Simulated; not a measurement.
## Geometry relaxation of Si2NH7 (part 1 of 2)

System: Si2NH7.
Method: RKS PBE0-D4/def2-TZVP.

Figures and captions count atoms from 1; the log counts them from 0 in places.

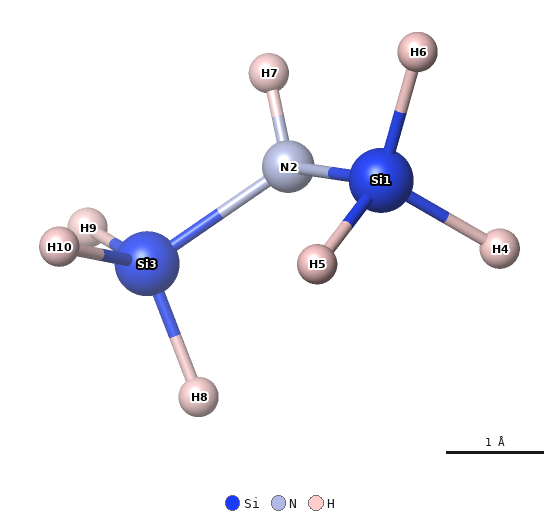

Figure 1. The starting structure (ball-and-stick view, seen at a tilt; atoms are numbered from 1 in the order of the input).

## Input
```yaml
crystal:
  periodic: [false, false, false]
  atoms:
    - {symbol: Si, position_ang: [1.311402, 0.461194, 0.611995]}
    - {symbol: N, position_ang: [-0.217143, 0.561151, -0.288555]}
    - {symbol: Si, position_ang: [-1.410345, -0.762796, -0.115178]}
    - {symbol: H, position_ang: [2.298015, 0.183999, -0.498449]}
    - {symbol: H, position_ang: [1.312912, -0.690702, 1.535602]}
    - {symbol: H, position_ang: [1.627903, 1.761932, 1.230552]}
    - {symbol: H, position_ang: [-0.665210, 1.466808, -0.170285]}
    - {symbol: H, position_ang: [-0.713873, -1.937013, -0.703432]}
    - {symbol: H, position_ang: [-2.588054, -0.380174, -0.922373]}
    - {symbol: H, position_ang: [-1.741518, -1.002691, 1.305036]}
basis:
  gaussian: {orbitals: def2-TZVP}
hamiltonian: {xc: pbe0, dispersion: d4}
relax: {f_tol: 0.005, max_steps: 200}
```

Hardware: 4 threads of Intel Xeon, 31 GiB of memory available, shared host.

Launch command:
```bash
dft run in.yaml --threads 4 --pin off --events-out ev --progress --plain --max-ram 9574MiB
```

## What the program printed
```
Functional definition: PBE0
  name "PBE0"
  cite "Adamo & Barone, J. Chem. Phys. 110, 6158 (1999) doi:10.1063/1.478522"
  cite "Perdew, Burke & Ernzerhof, Phys. Rev. Lett. 77, 3865 (1996) doi:10.1103/PhysRevLett.77.3865"
  parent pbe
  parameter a = 0.25
  parameter kappa = 0.804
  parameter beta = 0.06672455060314922
  exchange = (1 - a)*pbe_x(kappa = kappa, mu = beta*pi^2/3) + a*exact_x
  correlation = pbe_c(beta = beta)
999 factors; their error is unknown
mean field evaluation 1: about -17346.3754 eV, gradient 5.7e1 eV
mean field evaluation 2: about -17333.3250 eV, gradient 8.9e1 eV
mean field evaluation 4: about -17352.4618 eV, gradient 1.2e0 eV
mean field evaluation 8: about -17352.5347 eV, gradient 2.7e-2 eV
mean field -17352.53474874 eV, -637.6938900457 hartree, gradient 1.4e-5 eV, S^2 0.000000; 0 other end points of the search recorded, 0 dependent functions left out
the calculation of the forces begins
reference -17352.53478373 eV, -637.6938913315 hartree; 21, 21 occupied and 126, 126 virtual orbitals, 999 factors
relax step   1: F+E_penalty+E_count = -17352.69950734 eV  Δ(F+E_penalty+E_count) = +0.000e0 eV  max|allowed force component| = 1.998e0 eV/Å  Δτ_max = 0.0000 Å  (24 SCF iters, accepted)
these checks for a lower state are left out or cut short: starts, cluster_reference, orbital_swaps, neighbouring_geometries, increment
999 factors; their error is unknown
mean field evaluation 16: about -17352.4860 eV, gradient 7.5e0 eV
mean field -17352.68965277 eV, -637.6995826637 hartree, gradient 1.9e-5 eV, S^2 0.000000; 0 other end points of the search recorded, 0 dependent functions left out
[... from here on the field's lines of each further geometry are left out, up to the last ...]
relax step   2: F+E_penalty+E_count = -17352.85311948 eV  Δ(F+E_penalty+E_count) = -1.536e-1 eV  max|allowed force component| = 7.420e-1 eV/Å  Δτ_max = 0.1532 Å  (27 SCF iters, accepted)
relax step   3: F+E_penalty+E_count = -17352.93343655 eV  Δ(F+E_penalty+E_count) = -8.032e-2 eV  max|allowed force component| = 3.323e-1 eV/Å  Δτ_max = 0.2000 Å  (33 SCF iters, accepted)
relax step   4: F+E_penalty+E_count = -17352.95080349 eV  Δ(F+E_penalty+E_count) = -1.737e-2 eV  max|allowed force component| = 5.143e-2 eV/Å  Δτ_max = 0.0869 Å  (28 SCF iters, accepted)
relax step   5: F+E_penalty+E_count = -17352.95457633 eV  Δ(F+E_penalty+E_count) = -3.773e-3 eV  max|allowed force component| = 1.005e-1 eV/Å  Δτ_max = 0.0874 Å  (27 SCF iters, accepted)
relax step   6: F+E_penalty+E_count = -17352.95447608 eV  Δ(F+E_penalty+E_count) = +1.003e-4 eV  max|allowed force component| = 3.307e-1 eV/Å  Δτ_max = 0.0758 Å  (28 SCF iters, rejected (line search))
relax step   7: F+E_penalty+E_count = -17352.95571790 eV  Δ(F+E_penalty+E_count) = -1.142e-3 eV  max|allowed force component| = 2.931e-2 eV/Å  Δτ_max = 0.0370 Å  (28 SCF iters, accepted)
relax step   8: F+E_penalty+E_count = -17352.95670222 eV  Δ(F+E_penalty+E_count) = -9.843e-4 eV  max|allowed force component| = 7.656e-2 eV/Å  Δτ_max = 0.0849 Å  (28 SCF iters, accepted)
relax step   9: F+E_penalty+E_count = -17352.95763480 eV  Δ(F+E_penalty+E_count) = -9.326e-4 eV  max|allowed force component| = 5.710e-2 eV/Å  Δτ_max = 0.0281 Å  (29 SCF iters, accepted)
relax step  10: F+E_penalty+E_count = -17352.95924883 eV  Δ(F+E_penalty+E_count) = -1.614e-3 eV  max|allowed force component| = 6.807e-2 eV/Å  Δτ_max = 0.0921 Å  (28 SCF iters, accepted)
relax step  11: F+E_penalty+E_count = -17352.96008353 eV  Δ(F+E_penalty+E_count) = -8.347e-4 eV  max|allowed force component| = 7.221e-2 eV/Å  Δτ_max = 0.0581 Å  (28 SCF iters, accepted)
relax step  12: F+E_penalty+E_count = -17352.96089894 eV  Δ(F+E_penalty+E_count) = -8.154e-4 eV  max|allowed force component| = 6.471e-2 eV/Å  Δτ_max = 0.0371 Å  (28 SCF iters, accepted)
relax step  13: F+E_penalty+E_count = -17352.96179572 eV  Δ(F+E_penalty+E_count) = -8.968e-4 eV  max|allowed force component| = 6.510e-2 eV/Å  Δτ_max = 0.0568 Å  (28 SCF iters, accepted)
relax step  14: F+E_penalty+E_count = -17352.96258052 eV  Δ(F+E_penalty+E_count) = -7.848e-4 eV  max|allowed force component| = 4.658e-2 eV/Å  Δτ_max = 0.0588 Å  (28 SCF iters, accepted)
relax step  15: F+E_penalty+E_count = -17352.96323198 eV  Δ(F+E_penalty+E_count) = -6.515e-4 eV  max|allowed force component| = 6.374e-2 eV/Å  Δτ_max = 0.0839 Å  (28 SCF iters, accepted)
relax step  16: F+E_penalty+E_count = -17352.96360804 eV  Δ(F+E_penalty+E_count) = -3.761e-4 eV  max|allowed force component| = 4.874e-2 eV/Å  Δτ_max = 0.0165 Å  (29 SCF iters, accepted)
relax step  17: F+E_penalty+E_count = -17352.96446539 eV  Δ(F+E_penalty+E_count) = -8.573e-4 eV  max|allowed force component| = 4.065e-2 eV/Å  Δτ_max = 0.0610 Å  (27 SCF iters, accepted)
relax step  18: F+E_penalty+E_count = -17352.96495715 eV  Δ(F+E_penalty+E_count) = -4.918e-4 eV  max|allowed force component| = 6.440e-2 eV/Å  Δτ_max = 0.1251 Å  (27 SCF iters, accepted)
relax step  19: F+E_penalty+E_count = -17352.96553408 eV  Δ(F+E_penalty+E_count) = -5.769e-4 eV  max|allowed force component| = 2.217e-2 eV/Å  Δτ_max = 0.0227 Å  (29 SCF iters, accepted)
relax step  20: F+E_penalty+E_count = -17352.96596710 eV  Δ(F+E_penalty+E_count) = -4.330e-4 eV  max|allowed force component| = 1.401e-2 eV/Å  Δτ_max = 0.0384 Å  (28 SCF iters, accepted)
relax step  21: F+E_penalty+E_count = -17352.96467251 eV  Δ(F+E_penalty+E_count) = +1.295e-3 eV  max|allowed force component| = 1.349e-1 eV/Å  Δτ_max = 0.1688 Å  (27 SCF iters, rejected (line search))
relax step  22: F+E_penalty+E_count = -17352.96396382 eV  Δ(F+E_penalty+E_count) = +2.003e-3 eV  max|allowed force component| = 1.156e-1 eV/Å  Δτ_max = 0.0364 Å  (29 SCF iters, rejected (line search))
relax step  23: F+E_penalty+E_count = -17352.96619347 eV  Δ(F+E_penalty+E_count) = -2.264e-4 eV  max|allowed force component| = 3.524e-3 eV/Å  Δτ_max = 0.0182 Å  (29 SCF iters, accepted)
relax step  24: F+E_penalty+E_count = -17352.96666920 eV  Δ(F+E_penalty+E_count) = -4.757e-4 eV  max|allowed force component| = 5.059e-2 eV/Å  Δτ_max = 0.0984 Å  (27 SCF iters, accepted)
relax step  25: F+E_penalty+E_count = -17352.96697220 eV  Δ(F+E_penalty+E_count) = -3.030e-4 eV  max|allowed force component| = 2.771e-2 eV/Å  Δτ_max = 0.0193 Å  (29 SCF iters, accepted)
relax step  26: F+E_penalty+E_count = -17352.96717509 eV  Δ(F+E_penalty+E_count) = -2.029e-4 eV  max|allowed force component| = 1.265e-2 eV/Å  Δτ_max = 0.0179 Å  (29 SCF iters, accepted)
relax step  27: F+E_penalty+E_count = -17352.96735886 eV  Δ(F+E_penalty+E_count) = -1.838e-4 eV  max|allowed force component| = 1.121e-2 eV/Å  Δτ_max = 0.0421 Å  (28 SCF iters, accepted)
relax step  28: F+E_penalty+E_count = -17352.96742993 eV  Δ(F+E_penalty+E_count) = -7.107e-5 eV  max|allowed force component| = 2.408e-2 eV/Å  Δτ_max = 0.0621 Å  (27 SCF iters, accepted)
relax step  29: F+E_penalty+E_count = -17352.96748758 eV  Δ(F+E_penalty+E_count) = -5.765e-5 eV  max|allowed force component| = 7.283e-3 eV/Å  Δτ_max = 0.0072 Å  (22 SCF iters, accepted)
relax step  30: F+E_penalty+E_count = -17352.96750381 eV  Δ(F+E_penalty+E_count) = -1.624e-5 eV  max|allowed force component| = 3.171e-3 eV/Å  Δτ_max = 0.0109 Å  (29 SCF iters, accepted)
relax step  31: F+E_penalty+E_count = -17352.96750785 eV  Δ(F+E_penalty+E_count) = -4.035e-6 eV  max|allowed force component| = 1.585e-3 eV/Å  Δτ_max = 0.0107 Å  (29 SCF iters, accepted)
the calculation of the forces begins
reference -17352.80429643 eV, -637.7037957405 hartree; 21, 21 occupied and 126, 126 virtual orbitals, 999 factors
relax step  32: F+E_penalty+E_count = -17352.96750858 eV  Δ(F+E_penalty+E_count) = -7.312e-7 eV  max|allowed force component| = 1.519e-3 eV/Å  Δτ_max = 0.0064 Å  (21 SCF iters, accepted)
```

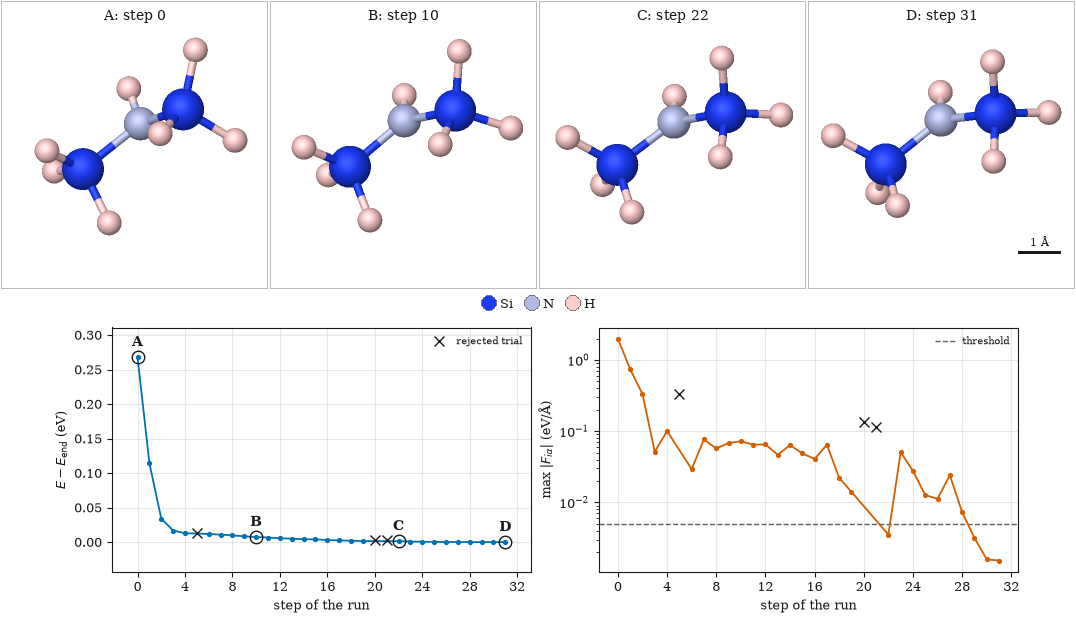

Figure 2. Frames of the relaxation (ball-and-stick view, seen at a tilt) above the curves, on which the letters mark them (the first geometry is step 0 here and step 1 in the log).

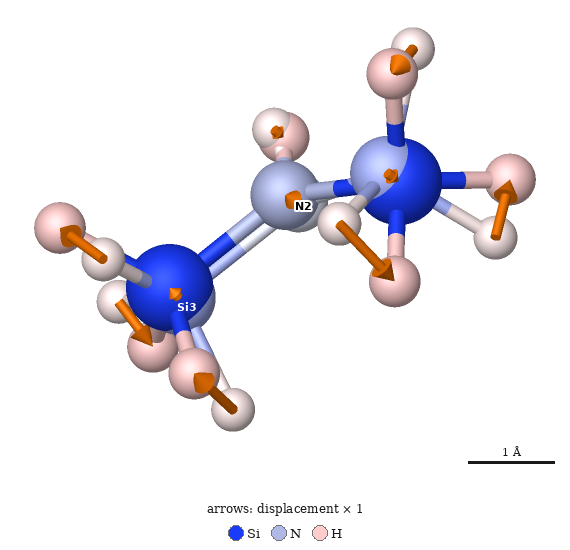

Figure 3. Start (faint) and end (solid) with the displacements as orange arrows, at true length (ball-and-stick view, seen at a tilt). The two geometries are laid on each other by the best rigid fit. The largest moves after the best rigid fit, 1.02 Å, are those of H5 and H8. Largest moves by element: H 1.02 Å, N 0.27 Å, Si 0.19 Å. Among the contacts that change: N2–Si3 1.791 → 1.726 Å, Si1–N2 1.777 → 1.726 Å, Si1–H4 1.511 → 1.488 Å, Si1–H6 1.475 → 1.490 Å. Among the angles that change: Si1–N2–Si3 118.9° → 128.9°, N2–Si1–H4 101.5° → 110.8°, H5–Si1–H6 115.2° → 108.9°. After 31 geometry steps the energy has fallen by 0.268 eV. The largest force component goes from 2 to 0.0015 eV/Å. The line search rejected the trial steps at points 5, 20, 21 (counted from 0) and went back. (Atoms are counted from 1 in the order of the input.)

```
999 factors; their error is unknown
mean field -17352.80426175 eV, -637.7037944662 hartree, gradient 2.4e-5 eV, S^2 0.000000; 1 other end points of the search recorded, 0 dependent functions left out
the calculation of the forces begins
reference -17352.80429643 eV, -637.7037957405 hartree; 21, 21 occupied and 126, 126 virtual orbitals, 999 factors
Total energy: -17352.96754326 eV, -637.7097949508 hartree
Atom 0 at     1.387408     0.443326     0.443603 Å, force    -0.000013    -0.001258    -0.001072 eV/Å
Atom 1 at    -0.271568     0.526321    -0.024145 Å, force    -0.000303     0.001519     0.000153 eV/Å
Atom 2 at    -1.475241    -0.709260     0.023917 Å, force     0.000912    -0.000696    -0.000373 eV/Å
Atom 3 at     2.262952     1.021173    -0.612146 Å, force     0.000035     0.000432     0.000325 eV/Å
Atom 4 at     1.720014    -0.988153     0.647506 Å, force    -0.000118     0.000115     0.000731 eV/Å
Atom 5 at     1.667370     1.187942     1.703270 Å, force     0.000066     0.000003    -0.000287 eV/Å
Atom 6 at    -0.598252     1.440696    -0.305652 Å, force    -0.000125    -0.000458     0.000216 eV/Å
Atom 7 at    -0.782396    -1.992679     0.296102 Å, force     0.000141    -0.000147     0.000426 eV/Å
Atom 8 at    -2.201562    -0.791581    -1.272573 Å, force    -0.000432     0.000551     0.000393 eV/Å
Atom 9 at    -2.494636    -0.476075     1.085030 Å, force    -0.000165    -0.000061    -0.000512 eV/Å
Dipole moment:    -0.063862     0.178747    -0.056174 e Å
```

## Trajectory as extended XYZ (Å, eV, eV/Å), 32 frames, from step=1 to step=32
```
10
Properties=species:S:1:pos:R:3:forces:R:3 step=1 energy=-17352.69951
Si    1.3114    0.4612    0.6120   -0.4184  -0.1456  -1.9977
N    -0.2171    0.5612   -0.2886   -0.5386  -0.5058   1.1982
Si   -1.4103   -0.7628   -0.1152    1.3894   1.0462  -0.5505
H     2.2980    0.1840   -0.4984    0.1126   0.0418   0.5944
H     1.3129   -0.6907    1.5356    0.0013  -0.0140   0.2962
H     1.6279    1.7619    1.2306   -0.0009   0.0700   0.2679
H    -0.6652    1.4668   -0.1703    0.0923  -0.0971  -0.1262
H    -0.7139   -1.9370   -0.7034   -0.2071  -0.1478   0.1301
H    -2.5881   -0.3802   -0.9224   -0.2006  -0.0825   0.0622
H    -1.7415   -1.0027    1.3050   -0.2300  -0.1652   0.1254
10
Properties=species:S:1:pos:R:3:forces:R:3 step=2 energy=-17352.85312
Si    1.3504    0.4678    0.5095   -0.6475   0.0305  -0.2944
N    -0.2595    0.5940   -0.2216    0.1953  -0.7420   0.5098
Si   -1.4056   -0.7529   -0.1372    0.5416   0.6287  -0.0056
H     2.4479    0.1672   -0.4718   -0.3037   0.0763   0.1120
H     1.3407   -0.6150    1.5327    0.0372  -0.0624  -0.0691
H     1.6492    1.7411    1.2118    0.0341   0.0687  -0.0756
H    -0.6991    1.4988   -0.0893    0.1351  -0.1028  -0.1186
H    -0.7576   -1.9812   -0.6721    0.0286   0.1046  -0.0071
H    -2.6092   -0.4113   -0.9340   -0.0085   0.0111  -0.0490
H    -1.8431   -1.0467    1.2569   -0.0122  -0.0126  -0.0025
10
Properties=species:S:1:pos:R:3:forces:R:3 step=3 energy=-17352.93344
Si    1.3619    0.4866    0.5413    0.1790  -0.2642   0.0979
N    -0.2561    0.4967   -0.0469   -0.1035   0.2717   0.0136
Si   -1.4367   -0.7523   -0.1177   -0.0022  -0.3323   0.0506
H     2.3727    0.2306   -0.5205   -0.0207   0.0217  -0.0297
H     1.4978   -0.5968    1.5530    0.0291   0.0108  -0.0040
H     1.6748    1.7957    1.1699   -0.0508   0.0339  -0.0152
H    -0.6367    1.4231   -0.1503   -0.0667   0.1667  -0.0959
H    -0.7972   -1.9801   -0.6604   -0.0147   0.0009   0.0013
H    -2.5610   -0.3405   -0.9998    0.0574   0.0664   0.0002
H    -2.0053   -1.1013    1.2163   -0.0069   0.0245  -0.0189
10
Properties=species:S:1:pos:R:3:forces:R:3 step=4 energy=-17352.95080
Si    1.3568    0.4768    0.5496    0.0111   0.0514   0.0036
N    -0.2859    0.5276    0.0286   -0.0261   0.0171  -0.0182
Si   -1.4275   -0.7608   -0.0931   -0.0329   0.0323  -0.0101
H     2.3242    0.2507   -0.5602   -0.0058  -0.0048   0.0003
H     1.5163   -0.6315    1.5268   -0.0065  -0.0087  -0.0017
H     1.6831    1.7803    1.1858    0.0442  -0.0166   0.0219
H    -0.6348    1.4408   -0.2254    0.0090  -0.0455  -0.0004
H    -0.7648   -1.9837   -0.6186    0.0182   0.0111   0.0047
H    -2.5031   -0.3245   -1.0213   -0.0143  -0.0316  -0.0062
H    -2.0502   -1.1140    1.2124    0.0032  -0.0048   0.0060
10
Properties=species:S:1:pos:R:3:forces:R:3 step=5 energy=-17352.95458
Si    1.3485    0.4823    0.5473   -0.0410  -0.0270  -0.0147
N    -0.2924    0.5478    0.0168   -0.0384   0.1005  -0.0377
Si   -1.4247   -0.7532   -0.0804    0.0488   0.0175   0.0162
H     2.3179    0.2964   -0.5678    0.0107   0.0135   0.0013
H     1.4758   -0.6791    1.4656    0.0152   0.0007   0.0061
H     1.7000    1.7417    1.2559    0.0016  -0.0099   0.0039
H    -0.6301    1.4490   -0.2930    0.0285  -0.0869   0.0241
H    -0.7367   -1.9770   -0.5712   -0.0125  -0.0003  -0.0021
H    -2.5057   -0.3627   -1.0232    0.0035  -0.0085   0.0028
H    -2.0385   -1.0835    1.2350   -0.0162   0.0003  -0.0001
10
Properties=species:S:1:pos:R:3:forces:R:3 step=6 energy=-17352.95448 accepted=F
Si    1.3411    0.4828    0.5428   -0.0281   0.0054   0.0135
N    -0.2983    0.5668    0.0057    0.1281  -0.3307   0.1227
Si   -1.4203   -0.7471   -0.0655    0.0433   0.0367  -0.0104
H     2.3166    0.3514   -0.5768   -0.0077   0.0065   0.0250
H     1.4540   -0.7239    1.4086    0.0073   0.0497  -0.0363
H     1.7034    1.7041    1.3174   -0.0282  -0.0563  -0.0288
H    -0.6219    1.4460   -0.3495   -0.1021   0.2777  -0.1075
H    -0.7203   -1.9772   -0.5255   -0.0207   0.0102   0.0151
H    -2.4991   -0.3932   -1.0261    0.0122   0.0016   0.0121
H    -2.0412   -1.0480    1.2539   -0.0040  -0.0009  -0.0054
10
Properties=species:S:1:pos:R:3:forces:R:3 step=7 energy=-17352.95572
Si    1.3448    0.4817    0.5448    0.0102   0.0088   0.0096
N    -0.2953    0.5551    0.0149   -0.0015   0.0188  -0.0183
Si   -1.4225   -0.7502   -0.0713   -0.0045   0.0000  -0.0067
H     2.3184    0.3291   -0.5726   -0.0042   0.0041   0.0045
H     1.4740   -0.7003    1.4375   -0.0026   0.0066  -0.0140
H     1.6998    1.7215    1.2869   -0.0084  -0.0142  -0.0020
H    -0.6247    1.4467   -0.3253    0.0084  -0.0293   0.0138
H    -0.7336   -1.9792   -0.5479   -0.0034   0.0005   0.0099
H    -2.5000   -0.3763   -1.0249    0.0045   0.0013   0.0027
H    -2.0468   -1.0664    1.2429    0.0016   0.0034   0.0006
10
Properties=species:S:1:pos:R:3:forces:R:3 step=8 energy=-17352.95670
Si    1.3409    0.4831    0.5376    0.0573   0.0001   0.0536
N    -0.2923    0.5626   -0.0108    0.0331  -0.0766   0.0142
Si   -1.4196   -0.7448   -0.0595   -0.0227  -0.0226   0.0092
H     2.3296    0.3961   -0.5762   -0.0264   0.0109   0.0365
H     1.4575   -0.7480    1.3692    0.0031   0.0596  -0.0453
H     1.6860    1.6818    1.3562   -0.0283  -0.0641  -0.0461
H    -0.6160    1.4434   -0.3764   -0.0237   0.0609  -0.0227
H    -0.7297   -1.9902   -0.4926   -0.0116   0.0211   0.0055
H    -2.4967   -0.4027   -1.0266    0.0175   0.0025   0.0099
H    -2.0457   -1.0196    1.2642    0.0017   0.0082  -0.0148
10
Properties=species:S:1:pos:R:3:forces:R:3 step=9 energy=-17352.95763
Si    1.3428    0.4818    0.5353    0.0571   0.0148   0.0409
N    -0.2869    0.5560   -0.0242    0.0165  -0.0491   0.0161
Si   -1.4223   -0.7452   -0.0554   -0.0130  -0.0088  -0.0182
H     2.3404    0.4217   -0.5717   -0.0273   0.0032   0.0263
H     1.4664   -0.7587    1.3507   -0.0043   0.0520  -0.0402
H     1.6740    1.6719    1.3712   -0.0276  -0.0567  -0.0343
H    -0.6133    1.4395   -0.3840   -0.0075   0.0240  -0.0090
H    -0.7386   -1.9962   -0.4809   -0.0119   0.0131   0.0200
H    -2.4970   -0.4074   -1.0266    0.0107   0.0051   0.0124
H    -2.0514   -1.0017    1.2705    0.0074   0.0024  -0.0140
```

Time and hardware: the PBE0-D4/def2-TZVP relaxation behind this (10 atoms in its input) took 28 s of wall time on 4 threads of Intel Xeon 6975P-C. The machine was shared, so the time is rough. The program was a development build.
